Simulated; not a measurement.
**SiNO+ (triplet): correlated methods under varied settings**

What do other methods and options give for SiNO+ (triplet) at this geometry, and how long do they take?

Method: the settings change from run to run; program: unnamed code, Gaussian basis.

17 further runs of the same task are left out: 2 for a known fault of the program, 8 that didn't finish, 7 set aside as unsound or not needed.

## 1. The system

The geometry is a PBE0/def2-TZVP stationary point (not a proven minimum) of the parent state, kept for this charge and spin.

3 atoms, charge 1, spin multiplicity 3.

Atoms are counted from 1 here; the program's logs count them from 0.

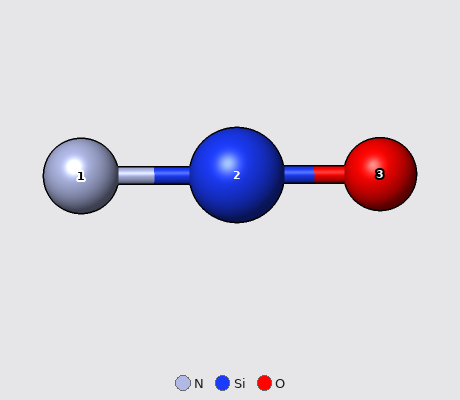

The structure; nitrogen light blue, silicon blue, oxygen red; atoms are numbered from 1 in the order of the file.

## 2. MP2 on ROHF/6-31G

Contents of in.yaml:

```yaml
crystal:
  periodic: [false, false, false]
  atoms:
    - {symbol: N, position_ang: [0.000000, 0.000000, 1.596300]}
    - {symbol: Si, position_ang: [0.000000, 0.000000, -0.043500]}
    - {symbol: O, position_ang: [0.000000, 0.000000, -1.552800]}
basis:
  gaussian: {orbitals: 6-31G}
total_charge: 1
magnetization: {spin_polarized: false, initial_magnetization: 2}
correlation: {method: mp2, electrons: outside_noble_gas}
```

Launch:

```sh
$ dft run in.yaml --threads 1 --pin off --events-out ev --progress --plain --max-ram 2393MiB
```

Standard output:

```text
Functional definition: HF
  name "HF"
  cite "Fock, Z. Phys. 61, 126 (1930) doi:10.1007/BF01340294"
  parent pbe
  exchange = exact_x
  correlation = 0
348 factors; integrals over basis functions are off by at most 1.0e-4 eV
mean field evaluation 1: about -11353.8736 eV, gradient 6.7e1 eV
mean field evaluation 2: about -11353.9649 eV, gradient 6.7e1 eV
mean field evaluation 4: about -11359.8996 eV, gradient 3.3e1 eV
mean field evaluation 8: about -11364.4356 eV, gradient 1.4e0 eV
mean field evaluation 16: about -11364.5019 eV, gradient 9.4e-7 eV
mean field evaluation 32: about -11362.9434 eV, gradient 1.1e0 eV
mean field evaluation 64: about -11354.8235 eV, gradient 2.8e1 eV
mean field evaluation 96: about -11361.0891 eV, gradient 1.9e1 eV
mean field evaluation 128: about -11364.3320 eV, gradient 2.2e0 eV
mean field -11364.50185827 eV, -417.6377401552 hartree, gradient 8.0e-6 eV, S^2 2.000000; 5 other end points of the search recorded, 0 dependent functions left out
mean field evaluation 160: about -11364.7767 eV, gradient 1.5e-3 eV
mean field evaluation 192: about -11364.7521 eV, gradient 8.9e-1 eV
mean field evaluation 224: about -11360.8371 eV, gradient 1.1e0 eV
7 core orbitals not correlated: weight in the atoms' cores, before any rotation towards them, 1.000 or more for the frozen orbitals, at most 0.000 for the correlated occupied ones
reference -11364.50185827 eV, -417.6377401552 hartree; 8, 6 occupied and 16, 18 virtual orbitals, 348 factors
second order -7.37320553 eV of doubles, -0.05709956 eV of singles
Total energy: -11371.93216335 eV, -417.9107988307 hartree
```

Wall time 0.48 s (1 thread of AMD EPYC 9R45, shared host).

## 3. CASSCF(2,6)/STO-3G

Edit in.yaml of step 2 so:

```diff
@@ -7,5 +7,6 @@
 basis:
-  gaussian: {orbitals: 6-31G}
+  gaussian: {orbitals: STO-3G}
 total_charge: 1
 magnetization: {spin_polarized: false, initial_magnetization: 2}
-correlation: {method: mp2, electrons: outside_noble_gas}
+correlation: {active_space: {window: {electrons: 2, orbitals: 6}}}
+scf: {lower_state_search: full}
```

Launched as before.

Standard output, cut to the lines that bear on the results:

```text
Functional definition: HF
  name "HF"
  cite "Fock, Z. Phys. 61, 126 (1930) doi:10.1007/BF01340294"
  parent pbe
[...]
232 factors; integrals over basis functions are off by at most 3.3e-5 eV
[...]
mean field -11233.14666293 eV, -412.8105257622 hartree, gradient 1.4e-6 eV, S^2 2.000000; 11 other end points of the search recorded, 0 dependent functions left out
reference -11233.14666293 eV, -412.8105257622 hartree; 15, 13 occupied and 4, 6 virtual orbitals, 232 factors
state -11233.16368051 eV, -412.8111511468 hartree
Total energy: -11233.16368051 eV, -412.8111511468 hartree
```

Run time: 0.33 s. Hardware: 1 thread of AMD EPYC 9R45, shared host.

From the report: 36 determinants; active occupations 1.00, 1.00, 0.00, 0.00, 0.00, 0.00.

## 4. CASSCF(6,4)/STO-3G

Contents of in.yaml:

```yaml
crystal:
  periodic: [false, false, false]
  atoms:
    - {symbol: N, position_ang: [0.000000, 0.000000, 1.596300]}
    - {symbol: Si, position_ang: [0.000000, 0.000000, -0.043500]}
    - {symbol: O, position_ang: [0.000000, 0.000000, -1.552800]}
basis:
  gaussian: {orbitals: STO-3G, fitting: {mean_field: def2-universal-jkfit}}
total_charge: 1
magnetization: {spin_polarized: false, initial_magnetization: 2}
correlation: {active_space: {window: {electrons: 6, orbitals: 4}, states: [{multiplicity: 3, weights: [1, 1]}]}}
accuracy: high
```

Same command.

Standard output:

```text
Functional definition: HF
  name "HF"
  cite "Fock, Z. Phys. 61, 126 (1930) doi:10.1007/BF01340294"
  parent pbe
  exchange = exact_x
  correlation = 0
282 factors; integrals over basis functions are off by at most 7.5e-3 eV
mean field evaluation 1: about -11223.5649 eV, gradient 4.5e1 eV
mean field evaluation 2: about -11148.4639 eV, gradient 1.3e2 eV
mean field evaluation 4: about -11232.8312 eV, gradient 8.8e0 eV
mean field evaluation 8: about -11233.1587 eV, gradient 1.0e-1 eV
mean field evaluation 16: about -11230.7650 eV, gradient 2.0e-8 eV
mean field evaluation 32: about -11227.2174 eV, gradient 3.1e0 eV
mean field -11233.15876278 eV, -412.8109704236 hartree, gradient 5.0e-9 eV, S^2 2.000000; 5 other end points of the search recorded, 0 dependent functions left out
reference -11233.15876278 eV, -412.8109704236 hartree; 15, 13 occupied and 4, 6 virtual orbitals, 282 factors
state -11233.05715067 eV, -412.8072362473 hartree
state -11230.66835159 eV, -412.7194495005 hartree
the orbitals are reached from a further start. From the first start the search ends at -11231.58844173 eV, -412.7532621895 hartree
Total energy: -11231.86275113 eV, -412.7633428739 hartree
```

Run time: 0.45 s. Hardware: 1 thread of AMD EPYC 9R45, shared host.

From the report: 16 determinants; active occupations (of the averaged states) 2.00, 1.50, 1.50, 1.00.

## 5. HF/cc-pVDZ

Contents of in.yaml:

```yaml
crystal:
  periodic: [false, false, false]
  atoms:
    - {symbol: N, position_ang: [0.000000, 0.000000, 1.596300]}
    - {symbol: Si, position_ang: [0.000000, 0.000000, -0.043500]}
    - {symbol: O, position_ang: [0.000000, 0.000000, -1.552800]}
basis:
  gaussian: {orbitals: cc-pVDZ}
total_charge: 1
magnetization: {spin_polarized: false, initial_magnetization: 2}
hamiltonian: {xc: hf}
output: {orbitals: {seedname: orbitals}}
```

Launched as before.

Standard output, cut to the lines that bear on the results:

```text
Functional definition: HF
  name "HF"
  cite "Fock, Z. Phys. 61, 126 (1930) doi:10.1007/BF01340294"
  parent pbe
[...]
450 factors; integrals over basis functions are off by at most 6.3e-4 eV
[...]
mean field -11368.38412698 eV, -417.7804108989 hartree, gradient 2.1e-5 eV, S^2 2.000000; 1 other end points of the search recorded, 0 dependent functions left out
reference -11368.38412698 eV, -417.7804108989 hartree; 15, 13 occupied and 31, 33 virtual orbitals, 450 factors
Total energy: -11368.38412698 eV, -417.7804108989 hartree
```

Wall time 0.36 s (1 thread of AMD EPYC 9R45, shared host).

## 6. BCCD(T)/STO-3G

Edit in.yaml of step 5 so:

```diff
@@ -7,6 +7,6 @@
 basis:
-  gaussian: {orbitals: cc-pVDZ}
+  gaussian: {orbitals: STO-3G}
 total_charge: 1
 magnetization: {spin_polarized: false, initial_magnetization: 2}
-hamiltonian: {xc: hf}
-output: {orbitals: {seedname: orbitals}}
+hamiltonian: {xc: {name: B3LYP}, pseudopotentials: {relativity: none}}
+correlation: {method: bccd_t, electrons: all}
```

Same command.

Standard output, cut to the lines that bear on the results:

```text
Functional definition: B3LYP
  name "B3LYP"
  cite "Stephens, Devlin, Chabalowski & Frisch, J. Phys. Chem. 98, 11623 (1994) doi:10.1021/j100096a001"
  cite "Becke, Phys. Rev. A 38, 3098 (1988) doi:10.1103/PhysRevA.38.3098"
  cite "Lee, Yang & Parr, Phys. Rev. B 37, 785 (1988) doi:10.1103/PhysRevB.37.785"
  cite "Vosko, Wilk & Nusair, Can. J. Phys. 58, 1200 (1980) doi:10.1139/p80-159"
[...]
232 factors; integrals over basis functions are off by at most 3.3e-5 eV
[...]
mean field -11263.18196728 eV, -413.9143028386 hartree, gradient 9.5e-7 eV, S^2 2.000000; 1 other end points of the search recorded, 0 dependent functions left out
[...]
unrestricted determinant -11234.05628779 eV, -412.8439538594 hartree, S^2 2.6356
reference -11232.18366191 eV, -412.7751361276 hartree; 15, 13 occupied and 4, 6 virtual orbitals, 232 factors
second order -6.52610688 eV of doubles, -0.92632264 eV of singles
cycle   1  -3.11055741 eV  change     4.2e0 eV  update   3.9e-1
[...]
cycle  15  -6.11312117 eV  change    1.3e-5 eV  update   2.1e-5
perturbative correction -0.53473745 eV, -0.0196512389 hartree
WARN: the results are in doubt because among natural orbitals full CI differs from the method by -0.091 eV
Total energy: -11238.83152053 eV, -413.0194404257 hartree
In doubt: among natural orbitals full CI differs from the method by -0.091 eV
```

Run time: 0.84 s. Hardware: 1 thread of AMD EPYC 9R45, shared host.

From the report: correlation -6.6479 eV; largest double amplitude 0.11. Mind the lines of doubt at the end of the log.

## 7. HF/6-31G*

Contents of in.yaml:

```yaml
crystal:
  periodic: [false, false, false]
  atoms:
    - {symbol: N, position_ang: [0.000000, 0.000000, 1.596300]}
    - {symbol: Si, position_ang: [0.000000, 0.000000, -0.043500]}
    - {symbol: O, position_ang: [0.000000, 0.000000, -1.552800]}
basis:
  gaussian: {orbitals: "6-31G*"}
total_charge: 1
magnetization: {spin_polarized: true, initial_magnetization: 2}
hamiltonian: {xc: hf}
accuracy: high
output: {orbitals: {seedname: orbitals}}
```

Same command.

Standard output, cut to the lines that bear on the results:

```text
Functional definition: HF
  name "HF"
  cite "Fock, Z. Phys. 61, 126 (1930) doi:10.1007/BF01340294"
  parent pbe
[...]
871 factors; integrals over basis functions are off by at most 3.8e-9 eV
[...]
mean field -11368.06533231 eV, -417.7686954108 hartree, gradient 2.1e-8 eV, S^2 2.041432; 2 other end points of the search recorded, 0 dependent functions left out
reference -11368.06533231 eV, -417.7686954108 hartree; 15, 13 occupied and 34, 36 virtual orbitals, 871 factors
Total energy: -11368.06533231 eV, -417.7686954108 hartree
```

Wall time 1.1 s (1 thread of AMD EPYC 9R45, shared host).

From the report: ⟨S²⟩ of the determinant 2.041 (pure triplet: 2.00).

## 8. CCSD/cc-pVDZ

Contents of in.yaml:

```yaml
crystal:
  periodic: [false, false, false]
  atoms:
    - {symbol: N, position_ang: [0.000000, 0.000000, 1.596300]}
    - {symbol: Si, position_ang: [0.000000, 0.000000, -0.043500]}
    - {symbol: O, position_ang: [0.000000, 0.000000, -1.552800]}
basis:
  gaussian: {orbitals: cc-pVDZ}
total_charge: 1
magnetization: {spin_polarized: false, initial_magnetization: 2}
hamiltonian: {xc: {name: r2SCAN}, pseudopotentials: {relativity: none}}
correlation: {method: ccsd, electrons: all}
```

Launched as before.

Standard output, cut to the lines that bear on the results:

```text
Functional definition: r2SCAN
  name "r2SCAN"
  cite "Furness, Kaplan, Ning, Perdew & Sun, J. Phys. Chem. Lett. 11, 8208 (2020) doi:10.1021/acs.jpclett.0c02405"
  cite "Furness, Kaplan, Ning, Perdew & Sun, J. Phys. Chem. Lett. 11, 9248 (2020) doi:10.1021/acs.jpclett.0c03077"
  parent r2scan
[...]
450 factors; integrals over basis functions are off by at most 6.3e-4 eV
[...]
mean field -11397.87211502 eV, -418.8640744717 hartree, gradient 2.4e-6 eV, S^2 2.000000; 0 other end points of the search recorded, 0 dependent functions left out
[...]
reference -11367.13566257 eV, -417.7345306782 hartree; 15, 13 occupied and 31, 33 virtual orbitals, 450 factors
second order -12.26140120 eV of doubles, -1.03826729 eV of singles
cycle   1  -10.43491272 eV  change     2.8e0 eV  update   3.3e-1
[...]
cycle  13  -12.02916617 eV  change   -5.7e-6 eV  update   2.0e-5
Total energy: -11379.16482874 eV, -418.1765943812 hartree
```

Run time: 2.5 s. Hardware: 1 thread of AMD EPYC 9R45, shared host.

From the report: correlation -12.0292 eV; T1 0.021; largest double amplitude 0.06. The orbitals are Kohn-Sham ones, so correlation energy and T1 don't compare with those on Hartree-Fock orbitals.

## 9. MP2 on ROHF/6-31G*

Contents of in.yaml:

```yaml
crystal:
  periodic: [false, false, false]
  atoms:
    - {symbol: N, position_ang: [0.000000, 0.000000, 1.596300]}
    - {symbol: Si, position_ang: [0.000000, 0.000000, -0.043500]}
    - {symbol: O, position_ang: [0.000000, 0.000000, -1.552800]}
basis:
  gaussian: {orbitals: "6-31G*"}
total_charge: 1
magnetization: {spin_polarized: false, initial_magnetization: 2}
correlation: {method: mp2, electrons: valence}
```

Launched as before.

Standard output, cut to the lines that bear on the results:

```text
Functional definition: HF
  name "HF"
  cite "Fock, Z. Phys. 61, 126 (1930) doi:10.1007/BF01340294"
  parent pbe
[...]
427 factors; integrals over basis functions are off by at most 1.0e-3 eV
[...]
mean field -11367.90349674 eV, -417.7627480636 hartree, gradient 3.2e-6 eV, S^2 2.000000; 9 other end points of the search recorded, 0 dependent functions left out
[...]
7 core orbitals not correlated: weight in the atoms' cores, before any rotation towards them, 1.000 or more for the frozen orbitals, at most 0.000 for the correlated occupied ones
reference -11367.90349674 eV, -417.7627480636 hartree; 8, 6 occupied and 34, 36 virtual orbitals, 427 factors
second order -10.04607745 eV of doubles, -0.09196328 eV of singles
Total energy: -11378.04153748 eV, -418.1353141888 hartree
```

Wall time 1.2 s (1 thread of AMD EPYC 9R45, shared host).

## 10. BCCD(T) on ROHF/cc-pVDZ

Edit in.yaml of step 9 so:

```diff
@@ -7,5 +7,6 @@
 basis:
-  gaussian: {orbitals: "6-31G*"}
+  gaussian: {orbitals: cc-pVDZ}
 total_charge: 1
 magnetization: {spin_polarized: false, initial_magnetization: 2}
-correlation: {method: mp2, electrons: valence}
+correlation: {method: bccd_t, electrons: outside_noble_gas}
+accuracy: high
```

Launched as before.

Standard output, cut to the lines that bear on the results:

```text
Functional definition: HF
  name "HF"
  cite "Fock, Z. Phys. 61, 126 (1930) doi:10.1007/BF01340294"
  parent pbe
[...]
897 factors; integrals over basis functions are off by at most 3.8e-9 eV
[...]
mean field -11368.38425910 eV, -417.7804157543 hartree, gradient 2.8e-8 eV, S^2 2.000000; 9 other end points of the search recorded, 0 dependent functions left out
[...]
determinant -11368.38425910 eV, -417.7804157543 hartree, with singles and doubles -11379.01190300 eV, -418.1709744638 hartree
determinant -11366.85734140 eV, -417.7243025639 hartree, with singles and doubles -11378.00079945 eV, -418.1338170937 hartree
determinant -11366.69945084 eV, -417.7185001926 hartree, with singles and doubles -11377.34601617 eV, -418.1097542521 hartree
determinant -11366.60055652 eV, -417.7148658936 hartree, with singles and doubles -11378.56947848 eV, -418.1547156626 hartree
determinant -11366.57608069 eV, -417.7139664234 hartree, with singles and doubles -11376.84633094 eV, -418.0913911585 hartree
determinant -11368.38425910 eV, -417.7804157543 hartree, with singles and doubles -11379.03363995 eV, -418.1717732823 hartree
determinant -11366.60055652 eV, -417.7148658936 hartree, with singles and doubles -11378.91206612 eV, -418.1673055264 hartree
[...]
7 core orbitals not correlated: weight in the atoms' cores, before any rotation towards them, 1.000 or more for the frozen orbitals, at most 0.000 for the correlated occupied ones
reference -11368.38425910 eV, -417.7804157543 hartree; 8, 6 occupied and 31, 33 virtual orbitals, 897 factors
second order -10.18145251 eV of doubles, -0.09238244 eV of singles
cycle   1  -10.45494817 eV  change    1.9e-1 eV  update   5.9e-2
[...]
cycle  29  -10.54577983 eV  change  -2.7e-10 eV  update   1.7e-9
perturbative correction -0.60366230 eV, -0.0221841803 hartree
Total energy: -11379.53370123 eV, -418.1901501953 hartree
```

Run time: 6.5 s. Hardware: 1 thread of AMD EPYC 9R45, shared host.

From the report: correlation -11.1494 eV; largest double amplitude 0.06.

## 11. All runs side by side

 † marks a result that the program doubts.

| level | correlated | functions | energy (eV) | time |
| --- | --- | --- | --- | --- |
| MP2 on ROHF/6-31G | outside noble gas | 31 | -11371.9322 | 0.48 s |
| CASSCF(2,6)/STO-3G |  | 19 | -11233.1637 | 0.33 s |
| CASSCF(6,4)/STO-3G (mean of several states) |  | 19 | -11231.8628 | 0.45 s |
| HF/cc-pVDZ |  | 46 | -11368.3841 | 0.36 s |
| BCCD(T)/STO-3G (on B3LYP orbitals) † | all | 19 | -11238.8315 | 0.84 s |
| HF/6-31G* |  | 49 | -11368.0653 | 1.1 s |
| CCSD/cc-pVDZ (on r2SCAN orbitals) | all | 46 | -11379.1648 | 2.5 s |
| MP2 on ROHF/6-31G* | valence | 49 | -11378.0415 | 1.2 s |
| BCCD(T) on ROHF/cc-pVDZ | outside noble gas | 46 | -11379.5337 | 6.5 s |

## 12. What came out

```
quantity                           value
    runs                               9
quickest      CASSCF(2,6)/STO-3G, 0.33 s
 slowest  BCCD(T) on ROHF/cc-pVDZ, 6.5 s
```

What this shows: Total energies in different bases, with other cores or another treatment of relativity can't be set against each other. BCCD(T) on ROHF/cc-pVDZ took 20 times as long as CASSCF(2,6)/STO-3G; the jobs differ in more than the method.
